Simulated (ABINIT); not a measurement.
# NaCl (Fm-3m): a self-consistent loop beyond G0W0, cycle by cycle, part 3 of 3

How far does self-consistency move the gap of NaCl (Fm-3m)?

ABINIT 10.8.3; PBE and many-body steps on it, plane waves. Known limits of the many-body steps: not at the basis limit; coarse k mesh.

So far. Step 11 (Self-consistent COHSEX, cycle 3): Against the cycle before, the gap moves by +0.073 eV.

The database entry behind the starting cell differs from later determinations by our own check (an axis about 0.4 % short against later determinations), so it need not match the best structure at ambient conditions.

**14. Self-consistent COHSEX, cycle 4**

This step: self-consistent COHSEX on PBE, plane waves, norm-conserving pseudopotentials.

The input, run.abi:

```
acell 3*1.0 Angstrom
rprim 
  0.000000000000 2.810000000000 2.810000000000
  2.810000000000 0.000000000000 2.810000000000
  2.810000000000 2.810000000000 0.000000000000
ntypat 2
znucl 11 17
natom 2
typat 1 2
xred 
  0.000000000000 0.000000000000 0.000000000000
  0.500000000000 0.500000000000 0.500000000000
pp_dirpath "pseudos"
pseudos "Na.upf, Cl.upf"
ecut 38
ngkpt 4 4 4
nshiftk 1
shiftk 0 0 0
kptopt 1
chksymbreak 0
istwfk *1
occopt 1
irdwfk 1
optdriver 4
nband 26
gwcalctyp 27
ecutsigx 38
symsigma 0
nkptgw 8
kptgw 
  0.0000000000 0.0000000000 0.0000000000
  0.2500000000 0.0000000000 0.0000000000
  0.5000000000 0.0000000000 0.0000000000
  0.2500000000 0.2500000000 0.0000000000
  0.5000000000 0.2500000000 0.0000000000
  -0.2500000000 0.2500000000 0.0000000000
  0.5000000000 0.5000000000 0.0000000000
  -0.2500000000 0.5000000000 0.2500000000
bdgw 
  1 25
  1 25
  1 25
  1 25
  1 25
  1 25
  1 25
  1 25
ecuteps 3.2
irdscr 1
irdqps 1
indata_prefix "in"
outdata_prefix "out"
tmpdata_prefix "tmp"
```

Launch:

```console
OMP_NUM_THREADS=1 mpirun -n 4 abinit run.abi > log
```

Numbers of over 12 decimals in the logs are rounded to 6 here.

Log:

```text
.Version 10.8.3 of ABINIT. v10.8.2 released Aug 2026.

 Symmetries : space group Fm -3 m (#225); Bravais cF (face-center cubic)
[... echo of the input left out ...]
== DATASET  1 ==================================================================
-   mpi_nproc: 4, omp_nthreads: 1 (-1 if OMP is not activated)

--- !DatasetInfo
iteration_state: {dtset: 1, }
dimensions: {natom: 2, nkpt: 8, mband: 26, nsppol: 1, nspinor: 1, nspden: 1, mpw: 3383, }
cutoff_energies: {ecut:  38.0, pawecutdg:  -1.0, }
[...]
.  kptgw no:  3; Maximum DeltaE = (  -0.060   0.000) for band index:  5
[...]
.  kptgw no:  7; Maximum DeltaE = (  -0.060   0.000) for band index:  5
.  kptgw no:  8; Maximum DeltaE = (  -0.060  -0.000) for band index:  5

== END DATASET(S) ==============================================================
================================================================================

 -outvars: echo values of variables after computation  --------
           etotal      0.0000000000E+00
            nband          26
             nkpt           8
          spgroup         225
 [... the other variables as echoed above ...]

 Calculation completed.
```

Elapsed: 2.2 min, on 4 MPI ranks of Arm Neoverse N1, shared host; peak memory 1.8 GiB; 9 min of CPU time.

This step gave:

```
quasiparticle gap on the mesh                         : 10.05 eV
gap of the density functional on the mesh             : 5.150 eV
k of the valence top                                  : 0, 0, 0
k of the conduction bottom                            : 0, 0, 0
least direct quasiparticle gap on the computed points : 10.05 eV
```

Against the cycle before, the gap moves by +0.046 eV.

**15. Screening, 4×4×4 mesh, 26 bands, screening to 87.1 eV**

This step: RPA screening on PBE, plane waves, norm-conserving pseudopotentials.

The input, run.abi:

```
acell 3*1.0 Angstrom
rprim 
  0.000000000000 2.810000000000 2.810000000000
  2.810000000000 0.000000000000 2.810000000000
  2.810000000000 2.810000000000 0.000000000000
ntypat 2
znucl 11 17
natom 2
typat 1 2
xred 
  0.000000000000 0.000000000000 0.000000000000
  0.500000000000 0.500000000000 0.500000000000
pp_dirpath "pseudos"
pseudos "Na.upf, Cl.upf"
ecut 38
ngkpt 4 4 4
nshiftk 1
shiftk 0 0 0
kptopt 1
chksymbreak 0
istwfk *1
occopt 1
irdwfk 1
optdriver 3
nband 26
ecuteps 3.2
inclvkb 2
awtr 1
symchi 1
gwcalctyp 27
nfreqre 1
nfreqim 0
mbpt_sciss 5.230 eV
nqptdm 1
qptdm 
  0 0 0
indata_prefix "in"
outdata_prefix "out"
tmpdata_prefix "tmp"
```

Log:

```text
.Version 10.8.3 of ABINIT. v10.8.2 released Aug 2026.

 Symmetries : space group Fm -3 m (#225); Bravais cF (face-center cubic)
[... echo of the input left out ...]
== DATASET  1 ==================================================================
-   mpi_nproc: 4, omp_nthreads: 1 (-1 if OMP is not activated)

--- !DatasetInfo
iteration_state: {dtset: 1, }
dimensions: {natom: 2, nkpt: 8, mband: 26, nsppol: 1, nspinor: 1, nspden: 1, mpw: 3383, }
cutoff_energies: {ecut:  38.0, pawecutdg:  -1.0, }
[...]
[... chi0 elements left out ...]
 For q-point:  0.000010 0.000020 0.000030
  dielectric constant =   1.9281
  dielectric constant without local fields =   2.1597

  Average fulfillment of the sum rule on Im[epsilon] for q-point    1 :     32.92  [%]
[... wings left out ...]
== END DATASET(S) ==============================================================
================================================================================

 -outvars: echo values of variables after computation  --------
           etotal      0.0000000000E+00
            nband          26
             nkpt           8
          spgroup         225
 [... the other variables as echoed above ...]

 Calculation completed.
```

The job ended after 3.7 s (4 MPI ranks; peak memory 0.42 GiB).

Numbers from this step:

```
ε∞ with local fields, on this mesh, along the program's q direction : 1.928
the same without local fields                                       : 2.160
plasma frequency                                                    : 22.30 eV
plane waves in the screening matrix                                 : 65
```

This screening uses the functional's bands under a rigid shift, the mean opening of the cycle before.

**16. Screening, 4×4×4 mesh, 26 bands, screening to 87.1 eV**

This step: RPA screening on PBE from quasiparticle energies and orbitals, plane waves, norm-conserving pseudopotentials.

Edit run.abi of step 15 so:

```diff
@@ -32,6 +32,12 @@
 nfreqim 0
-mbpt_sciss 5.230 eV
-nqptdm 1
+irdqps 1
+nqptdm 7
 qptdm 
-  0 0 0
+  0.2500000000 0.0000000000 0.0000000000
+  0.5000000000 0.0000000000 0.0000000000
+  0.2500000000 0.2500000000 0.0000000000
+  0.5000000000 0.2500000000 0.0000000000
+  -0.2500000000 0.2500000000 0.0000000000
+  0.5000000000 0.5000000000 0.0000000000
+  -0.2500000000 0.5000000000 0.2500000000
 indata_prefix "in"
```

The input, mrgscr.stdin:

```
2
merged
q0_SCR
out_SCR
1
```

Launch:

```console
OMP_NUM_THREADS=1 mpirun -n 4 abinit run.abi > log; mrgscr < mrgscr.stdin
```

Log:

```text
.Version 10.8.3 of ABINIT. v10.8.2 released Aug 2026.

 Symmetries : space group Fm -3 m (#225); Bravais cF (face-center cubic)
[... echo of the input left out ...]
== DATASET  1 ==================================================================
-   mpi_nproc: 4, omp_nthreads: 1 (-1 if OMP is not activated)

--- !DatasetInfo
iteration_state: {dtset: 1, }
dimensions: {natom: 2, nkpt: 8, mband: 26, nsppol: 1, nspinor: 1, nspden: 1, mpw: 3383, }
cutoff_energies: {ecut:  38.0, pawecutdg:  -1.0, }
[...]
q-point number  1        q = ( 0.250000, 0.000000, 0.000000) [r.l.u.]
--------------------------------------------------------------------------------
[... chi0 elements left out ...]
  Average fulfillment of the sum rule on Im[epsilon] for q-point    2 :     59.78  [%]

--------------------------------------------------------------------------------
  q-point number  2        q = ( 0.500000, 0.000000, 0.000000) [r.l.u.]
--------------------------------------------------------------------------------
[... chi0 elements left out ...]
  Average fulfillment of the sum rule on Im[epsilon] for q-point    3 :     50.06  [%]

 [... 5 further q-points ...]
```

The job ended after 7.3 s (4 MPI ranks; peak memory 0.45 GiB; 29 s of CPU time).

Numbers from this step:

- plasma frequency: 22.30 eV
- plane waves in the screening matrix: 65

This screening reads the quasiparticle levels of the cycle before.

**17. Self-consistent COHSEX, cycle 5**

This step: self-consistent COHSEX on PBE, plane waves, norm-conserving pseudopotentials.

Edit run.abi of step 16 so:

```diff
@@ -23,14 +23,10 @@
 irdwfk 1
-optdriver 3
+optdriver 4
 nband 26
-ecuteps 3.2
-inclvkb 2
-awtr 1
-symchi 1
 gwcalctyp 27
-nfreqre 1
-nfreqim 0
-irdqps 1
-nqptdm 7
-qptdm 
+ecutsigx 38
+symsigma 0
+nkptgw 8
+kptgw 
+  0.0000000000 0.0000000000 0.0000000000
   0.2500000000 0.0000000000 0.0000000000
@@ -42,2 +38,14 @@
   -0.2500000000 0.5000000000 0.2500000000
+bdgw 
+  1 25
+  1 25
+  1 25
+  1 25
+  1 25
+  1 25
+  1 25
+  1 25
+ecuteps 3.2
+irdscr 1
+irdqps 1
 indata_prefix "in"
```

Launch:

```console
OMP_NUM_THREADS=1 mpirun -n 4 abinit run.abi > log
```

Log:

```text
.Version 10.8.3 of ABINIT. v10.8.2 released Aug 2026.

 Symmetries : space group Fm -3 m (#225); Bravais cF (face-center cubic)
[... echo of the input left out ...]
== DATASET  1 ==================================================================
-   mpi_nproc: 4, omp_nthreads: 1 (-1 if OMP is not activated)

--- !DatasetInfo
iteration_state: {dtset: 1, }
dimensions: {natom: 2, nkpt: 8, mband: 26, nsppol: 1, nspinor: 1, nspden: 1, mpw: 3383, }
cutoff_energies: {ecut:  38.0, pawecutdg:  -1.0, }
[...]
.  kptgw no:  3; Maximum DeltaE = (   0.019   0.000) for band index: 15
[...]
.  kptgw no:  7; Maximum DeltaE = (   0.024   0.000) for band index: 21
.  kptgw no:  8; Maximum DeltaE = (   0.022  -0.000) for band index: 16

== END DATASET(S) ==============================================================
================================================================================

 -outvars: echo values of variables after computation  --------
           etotal      0.0000000000E+00
            nband          26
             nkpt           8
          spgroup         225
 [... the other variables as echoed above ...]

 Calculation completed.
```

Elapsed: 2.2 min, on 4 MPI ranks; peak memory 1.8 GiB; 8.9 min of CPU time.

Numbers from this step:

| Item | Value |
| --- | --- |
| quasiparticle gap on the mesh | 10.05 eV |
| gap of the density functional on the mesh | 5.150 eV |
| k of the valence top | 0, 0, 0 |
| k of the conduction bottom | 0, 0, 0 |
| least direct quasiparticle gap on the computed points | 10.05 eV |

Against the cycle before, the gap moves by −0.003 eV.

**18. Side by side**

Times are wall times on 4 MPI ranks of Arm Neoverse N1, shared host, good to a factor of about two. A run's time includes the screening step that it read.

```csv
run,mesh,bands,screening cutoff (eV),DFT gap (eV),gap on the mesh (eV),direct (eV),ε∞ used,time
G0W0,4×4×4,26,87.1,5.150,7.922,7.922,2.36,12 s
"self-consistent COHSEX, cycle 1",4×4×4,26,87.1,5.150,9.033,9.033,2.36,2.4 min
"self-consistent COHSEX, cycle 2",4×4×4,26,87.1,5.150,9.935,9.935,1.99,2.4 min
"self-consistent COHSEX, cycle 3",4×4×4,26,87.1,5.150,10.008,10.008,1.93,2.4 min
"self-consistent COHSEX, cycle 4",4×4×4,26,87.1,5.150,10.054,10.054,1.93,2.4 min
"self-consistent COHSEX, cycle 5",4×4×4,26,87.1,5.150,10.051,10.051,1.93,2.4 min
```

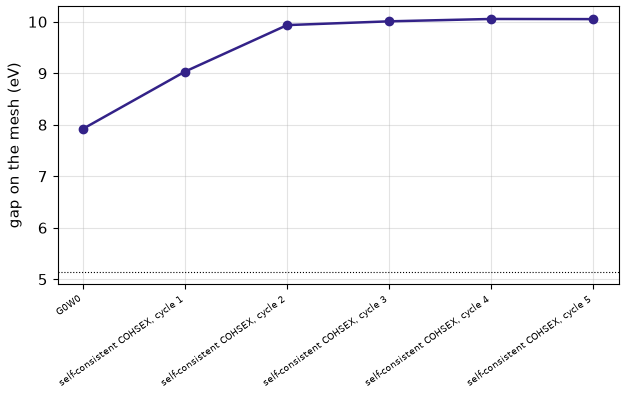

The gap through the cycles; the dotted line is the starting gap.

**19. Outcome**

```json
{
  "G0W0": "7.922 eV",
  "self-consistent COHSEX, cycle 1": "9.033 eV",
  "self-consistent COHSEX, cycle 2": "9.935 eV",
  "self-consistent COHSEX, cycle 3": "10.008 eV",
  "self-consistent COHSEX, cycle 4": "10.054 eV",
  "self-consistent COHSEX, cycle 5": "10.051 eV",
  "known limits": "not at the basis limit; coarse k mesh"
}
```

**Reading.** Only the bands that the input lists are updated; the others, empty or deep, keep the functional's energies or take a rigid shift. Self-consistent COHSEX ends at 10.05 eV, +2.13 eV from G0W0, after 5 cycles that took 12 min beside the first screening; the last moved the gap by 0.003 eV. Bands and cutoff are finite, so the gap is not at the basis limit. The miss can reach some tenths of an eV and take either sign; the mesh is an error of its own. The 4×4×4 mesh is coarse for this cell, which bears on the long-range parts of exchange and screening. In the updated screening the q = 0 part is built from Kohn-Sham bands under a rigid shift, the other q from the quasiparticle levels.

[Paths, hosts, dates, memory and timing lines, banners, echoed tables and standing remarks are left out of the program output.]

[Logs are printed without paths, hosts, clocks, repeated set-up lines and the standing remarks that a program may print on its own settings, such as how far it seeks lower states.]

[Runs of the session that timed out or met a known fault of the program may be left out.]

[Hosts, paths, dates, database ids (printed as entryN), source tags and the programs' standing remarks are cut or masked in the printed files.]

[G0W0 gaps are taken among the corrected bands and points alone; a level outside them can change the order at an edge.]

[Where the unnamed code stands beside ABINIT at settings called matched, ABINIT's density can come from a denser mesh and the files from another edition; pairs whose starting gaps differed by over 0.03 eV were left out, so agreement reads better than it is.]
